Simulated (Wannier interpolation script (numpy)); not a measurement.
# How ZnPt turns charge current into spin current

ZnPt in the tetragonal space group P4/mmm, with a = 2.864 Å and c = 3.510 Å. Bands with spin–orbit coupling from PBE in the unnamed code were turned into Wannier functions on 5 × 5 × 4 k-points and interpolated to 65 × 65 × 52 for the sum, with Fermi occupations at 100 K. Here σ^z_xy means spin along z carried along x by a field along y, in units of (ħ/e) S/cm; papers that use ħ/2e print twice the number. Here x lies along a and z along c.

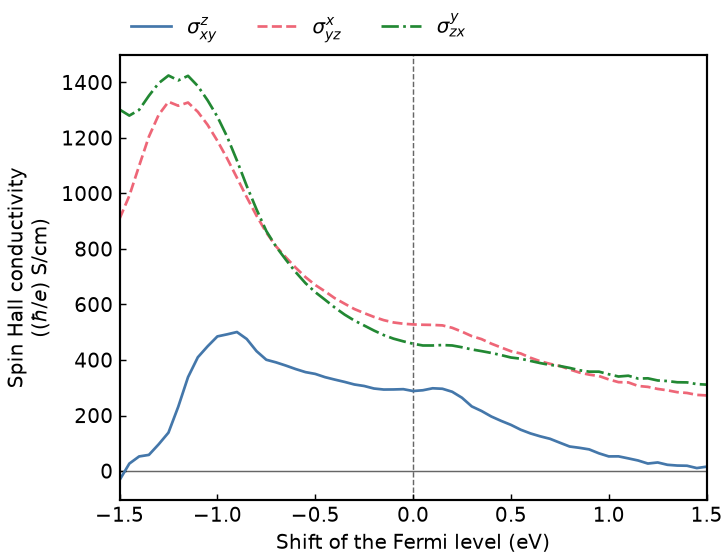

The component σ^z_xy of the neutral crystal, at zero shift, is 288 (ħ/e) S/cm. Moving the Fermi level by 0.1 eV either way leaves it at 288 to 298 (ħ/e) S/cm. σ^z_xy changes sign at about −1.45 eV. σ^z_xy lies farthest from zero at −0.90 eV, with 501 (ħ/e) S/cm. Quantum ESPRESSO, with its own potentials, gives 275 (ħ/e) S/cm for the same cell (σ^z_xy). Small kinks in the curve can come from the finite mesh. The other components shown are σ^x_yz = 528 and σ^y_zx = 459 (ħ/e) S/cm at the Fermi level, so the response depends on how spin and current lie to the crystal axes. The shift moves the filling alone; the bands stay those of the pure crystal. This is the intrinsic part alone; skew scattering and side jump are left out.

Unless a measurement is named, the values are calculated.

The run (Wannier interpolation script, sums over meshes up to 65×65×52, PBE, spin-orbit, ZnPt, 2 atoms, k-mesh 5×5×4, cutoff 420 eV) took 2.1 min on 2 threads of Intel Xeon at 2.70GHz, shared host. The earlier runs whose files it reads are not counted.
